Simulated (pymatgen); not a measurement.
# What a change of the lattice constants does to the lines of Bi₂Rh

Bi₂Rh, monoclinic, space group P2₁/c (No. 14); a = 6.921 Å, b = 6.795 Å, c = 6.961 Å and β = 117.7°. Kinematic patterns for Cu Kα radiation (1.5418 Å), computed for this cell and for copies with all axes scaled by −1.0 % and +2.0 %.

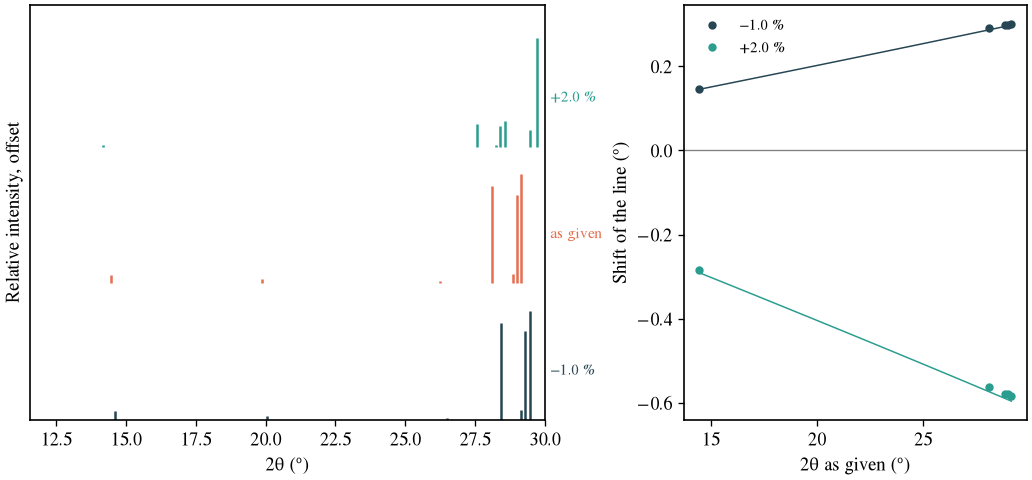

When every axis grows by 2.0 %, (100) at 14.46° moves by −0.29° and (200) at 29.16° by −0.58°. Differentiating Bragg's law gives Δ(2θ) = −2 tan θ · Δd/d (the curves on the right), so the same strain shifts lines at high angles most. That's why lattice constants are best taken from them.

What the underlying runs cost (pymatgen, X-ray powder pattern, Bi2Rh): 3 runs, 1.3 s each, on 1 thread of Arm Neoverse V2, shared host.
